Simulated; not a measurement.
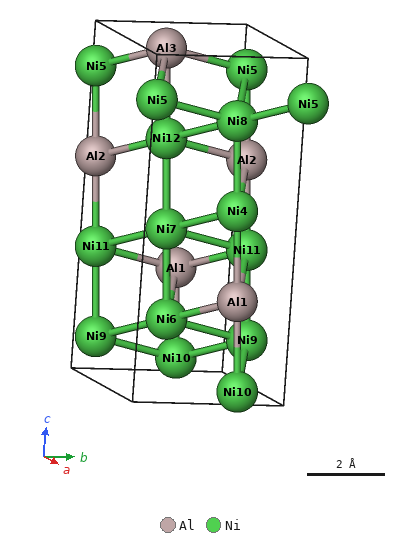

*The structure (ball-and-stick view of the cell of the calculation, set on other vectors, seen slightly off an axis; atoms are numbered from 1 in the order of the input). An atom can appear more than once, as a periodic image.*

AlNi3: single-point calculation

The run: single-point calculation of AlNi3 (P1, 12 atoms in the cell). Method and program: DFT PBEsol, scalar-relativistic, plane waves, PAW, no spin polarisation.

The structure derives from a Materials Project entry. It belongs to a series of runs on one base structure; here: the crystal above the cut slid by 0.4 of the vector 1 a1 + 0 a2 (3.958 Å). Figures and captions count atoms from 1; the log counts them from 0 in places.

What the program printed
```
Engine: dft, aarch64-unknown-linux-gnu
Pseudopotentials: kind: paw
Pseudopotential: Al, paw, valence charge 3, recommended cutoff 420 eV (normal), Al.paw
Pseudopotential: Ni, paw, valence charge 18, recommended cutoff 420 eV (normal), Ni.paw
Functional definition: PBEsol
  exchange = pbesol_x
  correlation = pbesol_c
Crystal: 12 atoms, lattice volume = 131.487 Å³
Basis set: ecut = 420 eV, 2589 PW (Γ), exchange–correlation on 54×54×144 points (8 copies of the dense FFT grid, shifted against one another)
Bands: 103, of which v1, the nominal top of the filled ones, is band 86 counted from 1 (85 counted from 0)
Symmetry: 1 space group operations
Space group: P1 (ITA 1), of the structure as read, at distance tolerance 5.1e-5 Å
k-points: 492 of 980 (time reversal used)
Non-local potential: Al, projectors of the file, l = 0: 2, l = 1: 2, l = 2: 1
Non-local potential: Ni, projectors of the file, l = 0: 3, l = 1: 2, l = 2: 3, l = 3: 1
PAW form: soft (Blöchl's): semilocal exchange-correlation on the pseudo side does not see the compensation charge
PAW frozen core: Al, regenerated for the run's functional, and the local potential with it (the file was generated under x = pbe(κ = 0.804, μ = 0.2195149727645171), c = pbe(β = 0.06672455060314922))
PAW frozen core: Ni, regenerated for the run's functional, and the local potential with it (the file was generated under x = pbe(κ = 0.804, μ = 0.2195149727645171), c = pbe(β = 0.06672455060314922))
PAW one-centre angular grid: Al, 110 points (default); XC on 64 Gauss nodes
PAW one-centre angular grid: Ni, 590 points (default); XC on 64 Gauss nodes
Initial density: superposition of atomic densities (neutral atoms: chi_scale 0, normalization atom), corrected by the library's trained network
Initial wavefunctions: pseudopotential atomic-orbital guess
Functional: x = pbesol(κ = 0.804, μ = 0.12345679012345678), c = pbesol(β = 0.046)
SCF iter   1: F=—  HF=-53812.618400 eV  |F-HF|=—  |Δ(HF+E_count)|=         —  Δρ=4.76e-2  dr2=5.09e0  ethr=1.77e-3  ⟨swp⟩=5.4  Hψ=185563  notcnv=0  defer=630
preconditioner: auto → Kerker (q_TF=auto, 2.850 Å⁻¹)  [metal: Δε(μ)=0.000 eV  Ē_g=7.156 eV  σ=0.150 eV  W_gap=0.00  n_scr=46 (ndim 8)  ℏωp=32.2 eV  f_vac=0.001  D(μ)=8.91/eV (n_scr^D=94)]
SCF iter   2: F=—  HF=-53812.467863 eV  |F-HF|=—  |Δ(HF+E_count)|=   1.51e-1  Δρ=2.02e-2  dr2=1.56e0  ethr=1.77e-3  ⟨swp⟩=2.0  Hψ=61670  notcnv=0  defer=4747
SCF iter   3: F=—  HF=-53812.414746 eV  |F-HF|=—  |Δ(HF+E_count)|=   5.31e-2  Δρ=5.38e-3  dr2=2.36e-1  ethr=9.14e-4  ⟨swp⟩=1.0  Hψ=45930  notcnv=0  defer=4747
SCF iter   4: F=—  HF=-53812.404838 eV  |F-HF|=—  |Δ(HF+E_count)|=   9.91e-3  Δρ=1.68e-3  dr2=2.08e-2  ethr=1.38e-4  ⟨swp⟩=1.0  Hψ=45919  notcnv=0  defer=4747
SCF iter   5: F=—  HF=-53812.403499 eV  |F-HF|=—  |Δ(HF+E_count)|=   1.34e-3  Δρ=1.32e-3  dr2=2.27e-3  ethr=1.22e-5  ⟨swp⟩=1.8  Hψ=50972  notcnv=0  defer=4747
SCF iter   6: F=—  HF=-53812.403309 eV  |F-HF|=—  |Δ(HF+E_count)|=   1.90e-4  Δρ=5.00e-4  dr2=4.30e-4  ethr=1.33e-6  ⟨swp⟩=2.0  Hψ=82295  notcnv=0  defer=4747
SCF iter   7: F=—  HF=-53812.403289 eV  |F-HF|=—  |Δ(HF+E_count)|=   1.98e-5  Δρ=1.28e-4  dr2=3.22e-5  ethr=2.52e-7  ⟨swp⟩=1.6  Hψ=47847  notcnv=0  defer=4747
SCF iter   8: F=—  HF=-53812.403304 eV  |F-HF|=—  |Δ(HF+E_count)|=   1.53e-5  Δρ=5.47e-5  dr2=5.80e-6  ethr=1.88e-8  ⟨swp⟩=2.0  Hψ=69255  notcnv=0  defer=4756
SCF iter   9: F=—  HF=-53812.403304 eV  |F-HF|=—  |Δ(HF+E_count)|=   4.07e-7  Δρ=2.53e-5  dr2=9.18e-7  ethr=3.39e-9  ⟨swp⟩=1.3  Hψ=52650  notcnv=0  defer=4756
SCF iter  10: F=-53812.403304 eV  HF=-53812.403304 eV  |F-HF|=5.83e-8  |Δ(HF+E_count)|=   1.02e-7  Δρ=6.96e-6  dr2=6.70e-8  ethr=5.85e-11  ⟨swp⟩=10.2  Hψ=294003  notcnv=0
SCF 1 converged in 10 iterations: F = -53812.403304 eV  dr2 = 6.70e-8
  greatest PAW one-centre occupation: 1.007 electrons in one spin orbital (limit 2), on the Ni atom at site 9 (counted from 0), in its partial waves of l = 1
```

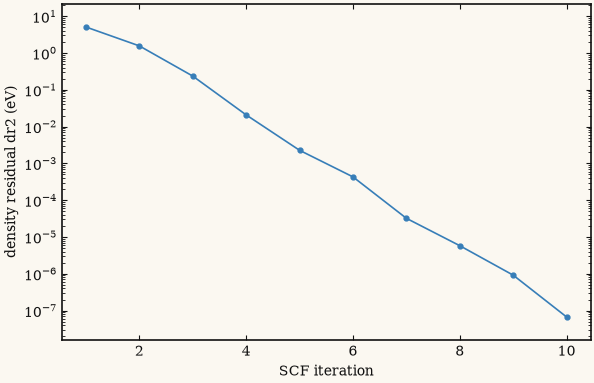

*Convergence of the self-consistent field: density residual dr2 against the SCF iteration.*

The residual falls at every step.

```
SCF converged after 10 iterations
Free energy (F): -53812.403304 eV
Harris-Foulkes:  -53812.403304 eV  (|F-HF|=5.83e-8)
Internal energy: -53812.307810 eV  (E = F + TS)
E sigma→0 (E₀):  -53812.355557 eV
Entropy (-TS):   -0.095494 eV (-7.958 meV/atom)
Fermi energy:    16.277809 eV
--- Per-component energies (eV) ---
  E_band       = -2729.006143
  E_kinetic    = 2660.918476
  E_local      = -35785.885747  (includes V_loc(G=0)·N_el)
  E_nonlocal   = 5806.766217
  E_hartree    = 15232.493350
  E_xc         = -888.054632
  E_vxc        = -1083.475001  (∫ρ·V_xc dr)
  E_paw        = -15758.361477  (= ΣΔE_a)
  E_vpaw       = -4792.308473  (= ΣTr[D̂ρ^β])
  E_aug_tail   = 0.004488  (compensation charges beyond the density's cutoff)
  E_ewald      = -25082.021501
  E_core_change = 1.833017  (= ΣΔE_core)
  E_smearing   = -0.095494  (= −TS)
  E_closure    = -0.000000  (closes the sum)
  Σ components = -53812.403304   (vs F -53812.403304, Δ=0.00e0)
--- Forces (eV/Å), atoms counted from 1 ---
  atom   1  Al    -0.16056679    -0.18370239    -0.11132017
  atom   2  Al     0.02678118     0.02044769     0.03092059
  atom   3  Al    -4.71907030     9.31441057    30.98829537
  atom   4  Ni    -0.00679522    -0.00023249    -0.01654633
  atom   5  Ni     2.04916949     3.66611353    -0.06126741
  atom   6  Ni     0.30777632     0.21746673     0.29171868
  atom   7  Ni     0.03485529     0.03568817     0.03600713
  atom   8  Ni    -0.47909386    -0.36324894    -0.42868830
  atom   9  Ni    -1.58678037    -2.95133960     0.22073540
  atom  10  Ni     4.56674670    -9.79392870   -30.89490273
  atom  11  Ni    -0.06275480    -0.03782767    -0.06326724
  atom  12  Ni     0.02972857     0.07612684     0.00823506
  max |Σ_I F_I| component: 8.00e-5 eV/Å
--- Stress (GPa, compression-positive) ---
        5.281464       6.083917     -12.527736
        6.083915      15.118050      10.048879
      -12.527736      10.048880      51.718299
  P = ⅓ Tr σ = 24.0393 GPa (240.393 kbar)
--- Band table (eV; the first three rows and the last of 492) ---
  k-point 0: bands = ["-86.8471", "-86.4403", "-86.4297", "-86.4217", "-86.4007", "-86.3370", "-86.2583", "-86.2224", "-86.2021", "-48.0777", "-47.5102", "-47.1201", "-47.0223", "-47.0025", "-47.0023", "-46.9992", "-46.9953", "-46.9880", "-46.9871", "-46.9797", "-46.9777", "-46.9714", "-46.9651", "-46.9488", "-46.9312", "-46.9179", "-46.9082", "-46.8421", "-46.7780", "-46.7618", "-46.7572", "-46.7568", "-46.7475", "-46.7450", "-46.7216", "-46.7033", "6.1035", "7.6044", "7.8598", "11.0578", "11.4808", "12.1299", "12.2405", "12.3852", "12.4195", "12.6447", "12.6714", "12.6846", "12.8730", "12.9042", "13.0301", "13.2499", "13.3102", "13.3975", "13.5235", "13.5444", "13.6636", "13.7356", "13.7950", "13.8135", "13.8318", "13.8825", "13.9744", "14.0713", "14.3909", "14.6682", "14.7429", "14.9056", "15.0389", "15.2106", "15.2208", "15.3991", "15.4336", "15.5196", "15.6689", "15.6729", "15.7036", "15.7200", "15.7579", "15.7747", "15.7967", "15.8330", "15.8823", "15.9147", "16.5566", "16.8918", "20.5572", "20.6648", "20.7587", "20.9095", "21.0020", "21.2604", "21.4997", "21.5629", "21.7681", "21.9440", "22.0250", "22.1311", "22.4643", "22.5751", "22.8720", "23.0542", "23.4312"]
  k-point 1: bands = ["-86.8471", "-86.4403", "-86.4297", "-86.4217", "-86.4007", "-86.3370", "-86.2583", "-86.2224", "-86.2021", "-48.0777", "-47.5102", "-47.1201", "-47.0224", "-47.0035", "-47.0012", "-46.9992", "-46.9952", "-46.9880", "-46.9872", "-46.9796", "-46.9777", "-46.9714", "-46.9651", "-46.9488", "-46.9312", "-46.9179", "-46.9082", "-46.8421", "-46.7780", "-46.7617", "-46.7572", "-46.7568", "-46.7475", "-46.7450", "-46.7216", "-46.7033", "6.1673", "7.1607", "8.4009", "10.6650", "11.5249", "12.2003", "12.2771", "12.3912", "12.4716", "12.6451", "12.6614", "12.7111", "12.7817", "12.9793", "13.0744", "13.2175", "13.2824", "13.4187", "13.5013", "13.5742", "13.6748", "13.7391", "13.7981", "13.8163", "13.8351", "13.8771", "13.9655", "14.0886", "14.4023", "14.6541", "14.7924", "14.8619", "15.0375", "15.2086", "15.2265", "15.3859", "15.4060", "15.5388", "15.6710", "15.6726", "15.7045", "15.7230", "15.7612", "15.7773", "15.7992", "15.8306", "15.8741", "15.9102", "16.2678", "17.4183", "20.4746", "20.5875", "20.7265", "20.8243", "20.8970", "21.1679", "21.2718", "21.5531", "21.6437", "21.9508", "22.1312", "22.2245", "22.3242", "22.6440", "22.9171", "23.0433", "23.7024"]
  k-point 2: bands = ["-86.8471", "-86.4403", "-86.4297", "-86.4217", "-86.4007", "-86.3370", "-86.2583", "-86.2224", "-86.2021", "-48.0777", "-47.5102", "-47.1201", "-47.0224", "-47.0041", "-47.0003", "-46.9992", "-46.9952", "-46.9880", "-46.9875", "-46.9796", "-46.9776", "-46.9715", "-46.9651", "-46.9488", "-46.9312", "-46.9179", "-46.9083", "-46.8420", "-46.7780", "-46.7617", "-46.7572", "-46.7568", "-46.7475", "-46.7450", "-46.7216", "-46.7033", "6.3459", "6.7372", "9.1007", "9.9741", "11.5420", "12.2196", "12.3079", "12.4047", "12.5840", "12.6448", "12.6564", "12.6976", "12.7649", "13.0314", "13.1138", "13.1813", "13.2803", "13.4028", "13.4687", "13.6351", "13.6796", "13.7574", "13.7987", "13.8319", "13.8404", "13.8649", "13.9528", "14.1136", "14.4181", "14.6626", "14.7979", "14.8601", "15.0306", "15.1600", "15.2499", "15.3500", "15.3937", "15.5590", "15.6720", "15.6754", "15.7095", "15.7246", "15.7574", "15.7903", "15.8041", "15.8241", "15.8606", "15.8923", "16.0859", "18.3112", "19.4215", "20.5592", "20.6643", "20.7263", "20.9079", "21.1909", "21.3541", "21.5608", "21.7114", "21.9151", "21.9954", "22.2682", "22.3768", "22.5881", "22.8593", "22.9756", "24.0091"]
  k-point 491: bands = ["-86.8467", "-86.4398", "-86.4282", "-86.4217", "-86.4003", "-86.3354", "-86.2602", "-86.2237", "-86.2033", "-48.0790", "-47.5111", "-47.1194", "-47.0322", "-47.0202", "-47.0138", "-47.0043", "-46.9924", "-46.9849", "-46.9823", "-46.9783", "-46.9725", "-46.9655", "-46.9635", "-46.9433", "-46.9270", "-46.9130", "-46.9055", "-46.8447", "-46.7794", "-46.7700", "-46.7545", "-46.7524", "-46.7481", "-46.7433", "-46.7229", "-46.6972", "9.0097", "9.2458", "9.7258", "10.1186", "10.6791", "11.1171", "11.4324", "11.9814", "12.2363", "12.2844", "12.4842", "12.7614", "12.9315", "13.0787", "13.2691", "13.3701", "13.4464", "13.5742", "13.5847", "13.6443", "13.7261", "13.8089", "13.8893", "13.9508", "14.0902", "14.1347", "14.2816", "14.3102", "14.4295", "14.4935", "14.5214", "14.6766", "14.7735", "14.8570", "14.9948", "15.0631", "15.2865", "15.4320", "15.5069", "15.5456", "15.6206", "15.6425", "15.6881", "15.7235", "15.7726", "15.7941", "15.8084", "15.8876", "16.0484", "16.1455", "16.2977", "16.4375", "16.6094", "17.3718", "17.5216", "19.3330", "19.4891", "20.4973", "20.8213", "21.1318", "21.4146", "22.5515", "22.8390", "23.8425", "24.4424", "25.0774", "26.3078"]
```

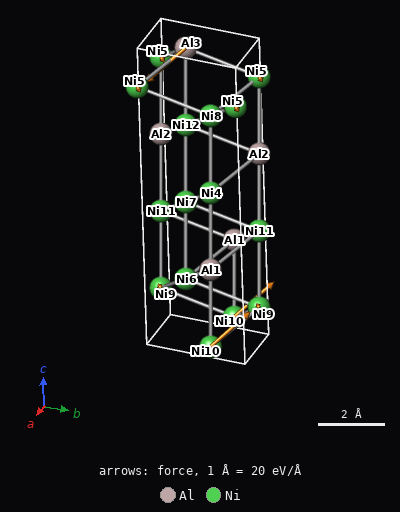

*Forces on the atoms as orange arrows (ball-and-stick view of the cell of the calculation, set on other vectors, seen slightly off an axis; atoms are numbered from 1 in the order of the input); the smallest are left out.*

The largest act on Ni10 (32.73 eV/Å); Al3 (32.70 eV/Å). The geometry is not a stationary point of this energy.

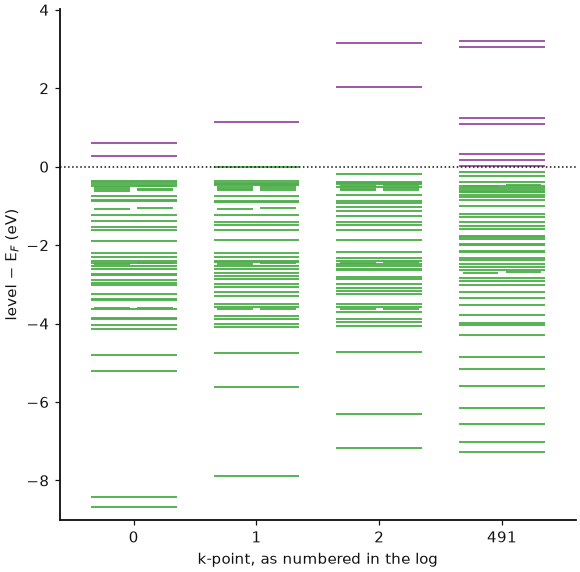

*Kohn–Sham levels near the Fermi level (dotted) at the few k-points that the log prints; levels within 0.02 eV of each other stand side by side.*

The system is metallic on the full mesh.

This output came from the following input.

Input file
```yaml
crystal:
  lattice:
    - [2.7984078505, -2.7984078505, 0.0]
    - [2.7984078505, 0.0, -2.7984078505]
    - [6.7161788412, 4.4774525608, 5.596815701]
  atoms:
    - { symbol: Al, position: [0.3833333333, 0.6666666667, 0.7083333333] }
    - { symbol: Al, position: [0.85, 0.0, 0.375] }
    - { symbol: Al, position: [0.3166666667, 0.3333333333, 0.0416666667] }
    - { symbol: Ni, position: [0.4833333333, 0.6666666667, 0.4583333333] }
    - { symbol: Ni, position: [0.95, 0.0, 0.125] }
    - { symbol: Ni, position: [0.0166666667, 0.3333333333, 0.7916666667] }
    - { symbol: Ni, position: [0.1166666667, 0.3333333333, 0.5416666667] }
    - { symbol: Ni, position: [0.5833333333, 0.6666666667, 0.2083333333] }
    - { symbol: Ni, position: [-0.35, 0.0, 0.875] }
    - { symbol: Ni, position: [0.2833333333, 0.6666666667, 0.9583333333] }
    - { symbol: Ni, position: [0.75, 0.0, 0.625] }
    - { symbol: Ni, position: [0.2166666667, 0.3333333333, 0.2916666667] }
basis:
  ecutwfc: 420
kpoints:
  mp_grid: { grid: [14, 14, 5] }
hamiltonian:
  xc: pbesol
scf:
  occupations: { method: gaussian, width: 0.15 }
output:
  forces: true
  stress: true
  eigenvalues: true
```

Command:
```bash
dft run input.yaml --threads 2 --pin off --max-ram 5120MiB --backend cpu --events-out ev --progress --plain --runs-dir out
```

Results in brief

| quantity | value |
| --- | --- |
| outcome | converged |
| space group (tolerance 0.01 Å) | P1 (1) |
| electrons treated | 171 |
| free energy | −53812.4033 eV |
| Fermi energy | 16.278 eV |
| gap on the k-point mesh | none (metallic) |
| pressure | 24.04 GPa |
| largest force (length of the vector) | 32.730 eV/Å |
| hardware | 2 threads of Arm Neoverse V2, 24 GiB of memory available, shared host |
| wall time | 6.6 min (CPU time 13 min) |
| peak memory | 4.1 GiB |

Remarks

The run has no spin polarisation, so a magnetic state may lie lower.
